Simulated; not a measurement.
# NaF (Fm-3m): H_F, q = 0

One charge state (0) of a hydrogen on a lattice site in NaF (Fm-3m), run in a cell of 54 host atoms with 1 F taken out and 1 H put in.

Main program and level: unnamed code; plane-wave PAW DFT, PBEsol, HSE06 and PBE0 form with 0.526 exact exchange; relaxation and single points of a defect supercell.

## 1. The starting structure

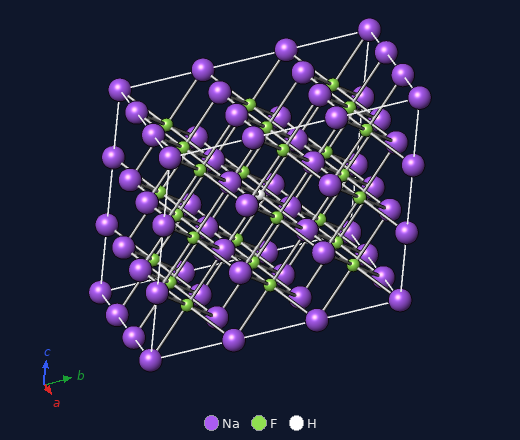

The cell as given, slightly off an axis (sodium purple, fluorine green, hydrogen white). Bonds to atoms that aren't drawn are left out. Some periodic images of atoms are drawn too.

The cell holds 54 atoms: 27 Na, 26 F and 1 H. Cell: a = 9.816 Å, b = 9.816 Å, c = 9.816 Å, α = 60.0°, β = 60.0°, γ = 60.0°. It derives from NaF (space group Fm-3m). Nearest the centre at fractional (0.500, 0.500, 0.500): H28 at 0.00 Å, Na51 at 2.31 Å, Na47 at 2.31 Å, Na45 at 2.31 Å, Na35 at 2.31 Å, Na33 at 2.31 Å, Na29 at 2.31 Å, F44 at 3.27 Å.

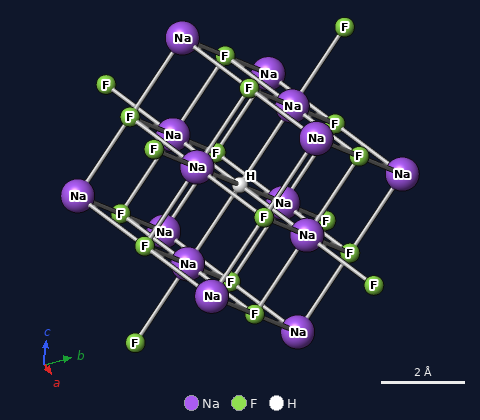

The atoms within 5 Å of the centre.

Coordinates:

```xyz
54
Lattice="0.0000 6.9412 6.9412 6.9412 0.0000 6.9412 6.9412 6.9412 0.0000" Properties=species:S:1:pos:R:3 pbc="T T T"
Na    0.0000    0.0000    0.0000
F     2.3138    2.3138    2.3138
Na    2.3137    2.3137    0.0000
F     4.6275    4.6275    2.3138
Na    4.6275    4.6275    0.0000
F     6.9412    6.9412    2.3138
Na    2.3137    0.0000    2.3137
F     4.6275    2.3138    4.6275
Na    4.6274    2.3137    2.3137
F     6.9412    4.6275    4.6275
Na    6.9412    4.6275    2.3137
F     9.2550    6.9412    4.6275
Na    4.6275    0.0000    4.6275
F     6.9412    2.3138    6.9412
Na    6.9412    2.3137    4.6275
F     9.2550    4.6275    6.9412
Na    9.2550    4.6275    4.6275
F    11.5687    6.9412    6.9412
Na    0.0000    2.3137    2.3137
F     2.3138    4.6275    4.6275
Na    2.3137    4.6274    2.3137
F     4.6275    6.9412    4.6275
Na    4.6275    6.9412    2.3137
F     6.9412    9.2550    4.6275
Na    2.3137    2.3137    4.6274
F     4.6275    4.6275    6.9412
Na    4.6274    4.6274    4.6274
H     6.9412    6.9412    6.9412
Na    6.9412    6.9412    4.6274
F     9.2550    9.2550    6.9412
Na    4.6275    2.3137    6.9412
F     6.9412    4.6275    9.2550
Na    6.9412    4.6274    6.9412
F     9.2550    6.9412    9.2550
Na    9.2550    6.9412    6.9412
F    11.5687    9.2550    9.2550
Na    0.0000    4.6275    4.6275
F     2.3138    6.9412    6.9412
Na    2.3137    6.9412    4.6275
F     4.6275    9.2550    6.9412
Na    4.6275    9.2550    4.6275
F     6.9412   11.5687    6.9412
Na    2.3137    4.6275    6.9412
F     4.6275    6.9412    9.2550
Na    4.6274    6.9412    6.9412
F     6.9412    9.2550    9.2550
Na    6.9412    9.2550    6.9412
F     9.2550   11.5687    9.2550
Na    4.6275    4.6275    9.2550
F     6.9412    6.9412   11.5687
Na    6.9412    6.9412    9.2550
F     9.2550    9.2550   11.5687
Na    9.2550    9.2550    9.2550
F    11.5687   11.5687   11.5687
```

The host's dielectric constants go in as inputs: 1.90 for the electrons alone, 5.29 with the ions, computed on the host (DFPT, PBEsol).

The cell's shortest repeat is 9.8 Å.

## 2. Relaxation, PBEsol

Random displacements of about 0.05 Å break the site symmetry at the start, so that the relaxation can reach a distorted minimum if there is one. Forces are taken at one point at (¼, ¼, ¼).

The input, q0.relax/input.yaml:

```yaml
crystal:
  lattice:
    - [0.0, 2.31374787, 2.31374787]
    - [2.31374787, 0.0, 2.31374787]
    - [2.31374787, 2.31374787, 0.0]
  atoms:
    - { symbol: Na, position: [0.0, 0.0, 0.0] }
    - { symbol: F, position: [0.5, 0.5, 0.5] }
  supercell: [3, 3, 3]
  defects: [{ substitution: { at: 27, symbol: H } }]
basis:
  ecutwfc: 420
  xc_grid: 2
hamiltonian:
  xc: pbesol
kpoints:
  mp_grid: { grid: [1, 1, 1], shift: [0.25, 0.25, 0.25] }
scf:
  occupations: { method: fixed }
  max_iter: 100
output:
  forces: true
  charged_corrections:
    epsilon: 1.9
    static_epsilon: 5.29
    defect_position: [0.5, 0.5, 0.5]
relax:
  f_tol: 0.02
  max_steps: 60
  random_displacement: { amplitude: 0.05, seed: 7058 }
checkpoint:
  write: "../q0.relax.run"
  compress: false
  write_wavefunctions: true
  write_every: 100000
```

Run with:

```console
dft run input.yaml --threads 32 --pin off --max-ram 84787MiB --backend cuda --events-out ev --progress --plain --runs-dir out --max-vram 78GiB
```

Numbers of over 12 decimals in the logs are rounded to 6 here.

The log of the run:

```text
[... repeated set-up lines and file paths are left out, and long positions are rounded to six places ...]
Engine: dft, aarch64-unknown-linux-gnu
Pseudopotentials: kind: paw
Pseudopotential: Na, paw, valence charge 9, recommended cutoff 420 eV (normal), Na.paw
Pseudopotential: F, paw, valence charge 7, recommended cutoff 420 eV (normal), F.paw
Pseudopotential: H, paw, valence charge 1, recommended cutoff 420 eV (normal), H.paw
Functional definition: PBEsol
  exchange = pbesol_x
  correlation = pbesol_c
device memory: the entry about to start is reckoned to put 3.2 GiB on a device that reports 132.5 GiB free (of which the cap on the GPU budget leaves the run 78.0 GiB)
GPU FFT provider: cuFFT
GPU libraries: cuBLAS 13.8.1, cuFFT 12.4.0, cuSOLVER 12.3.2
GPU matrix products: emulated (plane waves: as basis.precision tells), large ones in fixed point in workspaces of 1.00 GiB
Crystal: 54 atoms, lattice volume = 668.870 Å³
Basis set: ecut = 420 eV, 13107 PW (Γ), exchange–correlation on 144×144×144 points (8 copies of the dense FFT grid, shifted against one another)
Bands: 267, of which v1, the nominal top of the filled ones, is band 213 counted from 1 (212 counted from 0)
Symmetry: 1 space group operations
k-points: 1
Non-local potential: Na, projectors of the file, l = 0: 3, l = 1: 2, l = 2: 1
Non-local potential: F, projectors of the file, l = 0: 2, l = 1: 2, l = 2: 1
Non-local potential: H, projectors of the file, l = 0: 2, l = 1: 1
PAW form: soft (Blöchl's): semilocal exchange-correlation on the pseudo side does not see the compensation charge
PAW frozen core: Na, regenerated for the run's functional, and the local potential with it (the file was generated under x = pbe(κ = 0.804, μ = 0.219515), c = pbe(β = 0.066725))
PAW frozen core: F, regenerated for the run's functional, and the local potential with it (the file was generated under x = pbe(κ = 0.804, μ = 0.219515), c = pbe(β = 0.066725))
PAW one-centre angular grid: Na, 110 points (default); XC on 64 Gauss nodes
PAW one-centre angular grid: F, 110 points (default); XC on 64 Gauss nodes
PAW one-centre angular grid: H, 110 points (default); XC on 64 Gauss nodes
Initial density: superposition of atomic densities (neutral atoms: chi_scale 0, normalization atom), corrected by the library's trained network
Initial wavefunctions: pseudopotential atomic-orbital guess
GPU buffer pool allocated for 373248 grid points (all kernels)
GPU transforms: local potential and band sums: pruned to the plane-wave sphere, on 72×72×72
Functional: x = pbesol(κ = 0.804, μ = 0.123457), c = pbesol(β = 0.046)
SCF iter   1: F=—  HF=-60743.746394 eV  |Δ(HF+E_count)|=         —  Δρ=1.20e-2  dr2=5.90e-1  Hψ=774
preconditioner: auto → Resta (q_TF=auto, 2.531 Å⁻¹)  ε∞=2.4  [insulator: Δε(μ)=4.605 eV  Ē_g=23.187 eV  n_scr=168 (ndim 8)  ℏωp=27.7 eV  f_vac=0.110  ε∞_Penn≈2.4]
SCF iter   2: F=—  HF=-60743.549788 eV  |Δ(HF+E_count)|=   1.97e-1  Δρ=2.84e-3  dr2=2.30e-2  Hψ=365
SCF iter   3: F=—  HF=-60743.545238 eV  |Δ(HF+E_count)|=   4.55e-3  Δρ=6.54e-4  dr2=2.15e-3  Hψ=387
SCF iter   4: F=—  HF=-60743.546017 eV  |Δ(HF+E_count)|=   7.79e-4  Δρ=1.53e-4  dr2=1.56e-4  Hψ=432
SCF iter   5: F=—  HF=-60743.546087 eV  |Δ(HF+E_count)|=   7.02e-5  Δρ=5.79e-5  dr2=1.41e-5  Hψ=296
SCF iter   6: F=-60743.546088 eV  HF=-60743.546088 eV  |Δ(HF+E_count)|=   1.02e-6  Δρ=2.35e-5  dr2=2.39e-6  Hψ=696
SCF 1 converged in 6 iterations: F = -60743.546088 eV  dr2 = 2.39e-6
  greatest PAW one-centre occupation: 0.999 electrons in one spin orbital (limit 2), on the Na atom at site 6 (counted from 0), in its partial waves of l = 0
relax step   1: F+E_penalty+E_count = -60743.54608776 eV  Δ(F+E_penalty+E_count) = +0.000e0 eV  max|allowed force component| = 3.437e-1 eV/Å  Δτ_max = 0.0000 Å  (6 SCF iters, dr2 threshold 1.00e-5 eV, accepted)
[... the SCF cycles and remarks between the steps are left out from here to the last step ...]
relax step   2: F+E_penalty+E_count = -60743.70472272 eV  Δ(F+E_penalty+E_count) = -1.586e-1 eV  max|allowed force component| = 1.882e-1 eV/Å  Δτ_max = 0.0868 Å  (6 SCF iters, dr2 threshold 7.38e-6 eV, accepted)
relax step   3: F+E_penalty+E_count = -60743.81554398 eV  Δ(F+E_penalty+E_count) = -1.108e-1 eV  max|allowed force component| = 7.267e-3 eV/Å  Δτ_max = 0.0548 Å  (7 SCF iters, dr2 threshold 2.21e-6 eV, accepted)
iter 1 solved again at ethr=1.13e-10 eV; its pass at ethr=3.10e-3 eV (dr2=4.81e-7 eV) is discarded
SCF iter   1: F=—  HF=-60743.815357 eV  |Δ(HF+E_count)|=         —  Δρ=1.13e-5  dr2=5.24e-7  Hψ=665
SCF iter   2: F=—  HF=-60743.815544 eV  |Δ(HF+E_count)|=   1.87e-4  Δρ=8.30e-6  dr2=2.75e-7  Hψ=430
SCF iter   3: F=-60743.815544 eV  HF=-60743.815544 eV  |Δ(HF+E_count)|=   4.10e-8  Δρ=3.49e-6  dr2=6.00e-8  Hψ=779
SCF 4 converged in 3 iterations: F = -60743.815544 eV  dr2 = 6.00e-8
relax step   4: F+E_penalty+E_count = -60743.81554406 eV  Δ(F+E_penalty+E_count) = -8.229e-8 eV  max|allowed force component| = 7.260e-3 eV/Å  Δτ_max = 0.0000 Å  (3 SCF iters, accepted)
NSCF: frozen V_eff on 1 k-points
the search or the solves at the SCF's close seem to have found levels that the self-consistency loop had missed (the run counts 2). By its estimate they hold under 1e-12 electrons; where the run keeps them, the occupations were computed again with them
SCF converged after 3 iterations
Free energy (F): -60743.815544 eV
Harris-Foulkes:  -60743.815544 eV  (|F-HF|=3.09e-8)
Internal energy: -60743.815544 eV  (E = F + TS)
E sigma→0 (E₀):  -60743.815544 eV
Fermi energy:    2.876346 eV
--- Per-component energies (eV) ---
  E_band       = -6276.423068
  E_kinetic    = 8675.614166
  E_local      = -45562.837510  (includes V_loc(G=0)·N_el)
  E_nonlocal   = 5053.162661
  E_hartree    = 16170.770720
  E_xc         = -3118.211635
  E_vxc        = -4025.743625  (∫ρ·V_xc dr)
  E_paw        = -11876.390943  (= ΣΔE_a)
  E_vpaw       = -2758.212111  (= ΣTr[D̂ρ^β])
  E_aug_tail   = 0.050181  (compensation charges beyond the density's cutoff)
  E_ewald      = -30088.553425
  E_core_change = 2.580240  (= ΣΔE_core)
  E_smearing   = -0.000000  (= −TS)
  E_closure    = -0.000000  (closes the sum)
  Σ components = -60743.815544   (vs F -60743.815544, Δ=0.00e0)
--- Forces (eV/Å), atoms counted from 1 ---
  atom   1  Na     0.00263988    -0.00106279     0.00233681
  atom   2  F      0.00018172     0.00184281    -0.00263127
  [... 4 atoms left out ...]
  [... 48 more lines of this table ...]
  max |Σ_I F_I| component: 4.72e-5 eV/Å
--- Band table (eV) ---
  k-point 0: bands = ["-45.8702", "-45.8666", "-45.8657", "-45.8642", "-45.8635", "-45.8623", "-45.8510", "-45.8471", "-45.8458", [... rest cut ...]
--- Relaxed structure (4 steps of the walk, 4 accepted, 0 SCFs on fresh bases) ---
  F+E_penalty+E_count = -60743.81554406 eV   max|allowed force component| = 7.260e-3 eV/Å
  atoms:
    - { symbol: Na, position: [-0.000591, 0.000789, 5.014388780404404e-5] }
    - { symbol: F, position: [0.165924, 0.167676, 0.166559] }
    [... 4 atoms left out ...]
  [... 48 more lines of this table ...]
```

It took 2.8 s on 1 × NVIDIA GB200 with 32 threads of Arm Neoverse V2, shared host; peak memory 1.3 GiB.

The steps of the relaxation:

```
step  energy less that of the first step (eV)  largest force component (eV/Å)
   1                                   0.0000                          0.3437
   2                                  -0.1586                          0.1882
   3                                  -0.2695                          0.0073
   4                                  -0.2695                          0.0073
```

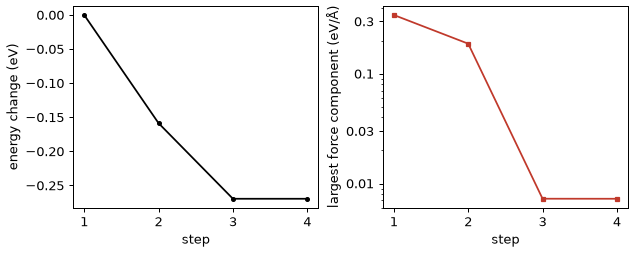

Energy and largest force along the relaxation.

The atoms that moved most (Å, from the sites as typed, ahead of the random displacement, the mean shift of all atoms taken out):

```
atom      dx      dy      dz  length
Na51   0.000   0.001   0.023   0.023
Na33   0.000  -0.022  -0.001   0.022
Na47  -0.001   0.022   0.001   0.022
Na29   0.001   0.000  -0.022   0.022
Na35   0.021   0.000   0.000   0.021
Na45  -0.021  -0.001   0.000   0.021
 F44  -0.005   0.000   0.004   0.006
 F26  -0.005  -0.003   0.000   0.006
```

The largest force component ends at 0.0073 eV/Å, within the tolerance of 0.02 eV/Å. The energy fell by 0.27 eV, counted from the randomly displaced start.

Neighbours of H28 at the end:

```
atom  distance (Å)
Na47         2.333
Na45         2.334
Na51         2.335
Na35         2.336
Na29         2.337
Na33         2.339
 F40         3.274
 F46         3.274
 F30         3.275
 F24         3.276
 F34         3.276
 F32         3.277
 F44         3.277
 F22         3.278
 F12         3.279
 F10         3.279
```

## 3. Geometry, HSE06

A change of functional changes the forces, most of all where a carrier localises, so the structure is relaxed again under HSE06.

The sampling is now the zone centre alone.

The input, q0.hrelax/input.yaml:

```yaml
crystal:
  checkpoint: "../q0.relax.run"
  host: checkpoint
basis:
  ecutwfc: 420
  xc_grid: 2
hamiltonian:
  xc: hse06
kpoints:
  mp_grid: { grid: [1, 1, 1] }
scf:
  occupations: { method: fixed }
  max_iter: 100
output:
  forces: true
  charged_corrections:
    epsilon: 1.9
    static_epsilon: 5.29
    defect_position: [0.5, 0.5, 0.5]
relax:
  f_tol: 0.03
  max_steps: 40
  escape_saddle: false
checkpoint:
  read: "../q0.relax.run"
  write: "../q0.hrelax.run"
  compress: false
  write_wavefunctions: true
  write_every: 100000
```

The log of the run:

```text
[...]
Warning: checkpoint.read: hamiltonian.xc differs: saved pbesol, current hse06; the SCF iterates under this deck's functional from the saved state
crystal.checkpoint: the structure is that of <dir>, a `relax` run, at its step 4: its result, under pbesol at a charge of 0 e; 54 atoms read, 0 with a starting moment; this deck's functional is hse06; crystal.structure_sha256 for this input is
exact exchange: scf.exx.singularity resolves to wigner_seitz, which cuts the screened interaction at the faces of the exchange supercell's Wigner-Seitz cell, so that each pair interacts once, at the shortest of its separations (the periodic images that this [...]
[...]
davidson cushion auto → on  (no smearing: the cushion is to keep the highest requested band from converging to the state above it; pin scf.eigensolver.cushion to override)
[...]
GPU FFT provider: cuFFT
GPU libraries: cuBLAS 13.8.1, cuFFT 12.4.0, cuSOLVER 12.3.2
[...]
Crystal: 54 atoms, lattice volume = 668.870 Å³
Basis set: ecut = 420 eV, 13107 PW (Γ), exchange–correlation on 144×144×144 points (8 copies of the dense FFT grid, shifted against one another)
Bands: 267, of which v1, the nominal top of the filled ones, is band 213 counted from 1 (212 counted from 0)
Symmetry: 1 space group operations
[...]
k-points: 1
[...]
GPU buffer pool allocated for 373248 grid points (all kernels)
[...]
SCF iter   7: F=-61235.524001 eV  HF=-61235.524001 eV  |Δ(HF+E_count)|=   4.71e-7  Δρ=3.37e-6  dr2=2.72e-8  Hψ=772
SCF 1 converged in 7 iterations: F = -61235.524001 eV  dr2 = 2.72e-8
[...]
Exchange kernel: α = 0.2500, screened, ω = 0.2079 Å⁻¹, Wigner–Seitz truncation, v(0) = 847.1960 eV·Å³, q-mesh 1×1×1, nearest image of the exchange supercell L = 9.82 Å, pair-density grid 40×40×40, without the augmentation charges, whose exchange is taken in [...]
Frozen-core exchange: fock
[...]
SCF iter   7: F=-61236.125507 eV  HF=-61236.125510 eV  |Δ(HF+E_count)|=   1.73e-4  Δρ=3.00e-5  dr2=1.49e-5  Hψ=851
SCF 2 stopped early in 7 iterations: F = -61236.125507 eV  dr2 = 1.49e-5
  Residual-converged pass: ⟨swp⟩=3.0  Hψ=651  notcnv=0  max |occ|·‖R‖ = 6.0e-6 eV (tolerance 6.7e-6 eV)  dr2=1.49e-5  dr2_onsite=2.68e-7  max |Δocc| = 0.0e0
hybrid outer 1: dexx = +8.951e-2 eV, tail = 1.59e-4 eV
SCF iter   1: F=—  HF=-61236.125418 eV  |Δ(HF+E_count)|=         —  Δρ=8.38e-5  dr2=3.11e-5  Hψ=667
[...]
SCF iter   4: F=-61236.125409 eV  HF=-61236.125409 eV  |Δ(HF+E_count)|=   5.76e-8  Δρ=1.95e-6  dr2=1.54e-8  Hψ=831
SCF 3 converged in 4 iterations: F = -61236.125409 eV  dr2 = 1.54e-8
[...]
hybrid outer 2: dexx = +1.672e-6 eV, tail = 6.54e-8 eV, Δε = 2.47e-3 eV (about 5.46e-5 eV left of the loop's levels), ΔF = 4.11e-4 eV/Å (tail 1.32e-4)
relax step   1: F+E_penalty+E_count = -61236.12540902 eV  Δ(F+E_penalty+E_count) = +0.000e0 eV  max|allowed force component| = 9.320e-3 eV/Å  Δτ_max = 0.0000 Å  (18 SCF iters, accepted)
hybrid SCF converged: 2 outer / 11 inner (+7 warm-up), last move |dexx| = 1.67e-6 eV, tail = 6.54e-8 eV
Stability not checked: this state was not tested for a lower state beside it, because the functional holds exact exchange (a hybrid, or Hartree-Fock), whose exchange loop this test does not read (fock_operator; see scf.lower_state_search)
Free energy (F): -61236.125409 eV
[...]
Internal energy: -61236.125409 eV  (E = F + TS)
E sigma→0 (E₀):  -61236.125409 eV
Fermi energy:    1.975608 eV
[...]
--- Forces (eV/Å), atoms counted from 1 ---
  atom   1  Na     0.00264667    -0.00110983     0.00238141
  atom   2  F      0.00019803     0.00196029    -0.00277273
  [... 4 atoms left out ...]
  [... 48 more lines of this table ...]
  max |Σ_I F_I| component: 1.10e-3 eV/Å
--- Band table (eV) ---
[...]
guard bands above this table: 25 of the run's 267 bands. The solve was not asked for them (output.publish_guard_bands: true or output.eigenvalues: true publishes all)
--- Relaxed structure (1 steps of the walk, 1 accepted, 0 SCFs on fresh bases) ---
  F+E_penalty+E_count = -61236.12540902 eV   max|allowed force component| = 9.320e-3 eV/Å
  atoms:
    - { symbol: Na, position: [-0.000591, 0.000789, 5.014388780404404e-5] }
    - { symbol: F, position: [0.165924, 0.167676, 0.166559] }
    [... 4 atoms left out ...]
  [... 48 more lines of this table ...]
```

The job ended after 3.7 s (1 × NVIDIA GB200 with 32 threads; peak memory 1.4 GiB).

No atom moved by 0.005 Å in the relaxation.

The largest force component ends at 0.0093 eV/Å, within the tolerance of 0.03 eV/Å.

[end of part 1 of 2]

[Logs are printed without paths, hosts, clocks, repeated set-up lines and the standing remarks that a program may print on its own settings, such as how far it seeks lower states.]

[Hosts, paths, dates, database ids (printed as entryN), source tags and the programs' standing remarks are cut or masked in the printed files.]

[A defect's name tells the site on which it was built; relaxed atoms can leave that site.]

[For some hosts the program warned that the k-mesh of the response run may be too coarse for force constants and the static dielectric constant; such warnings are not shown here.]
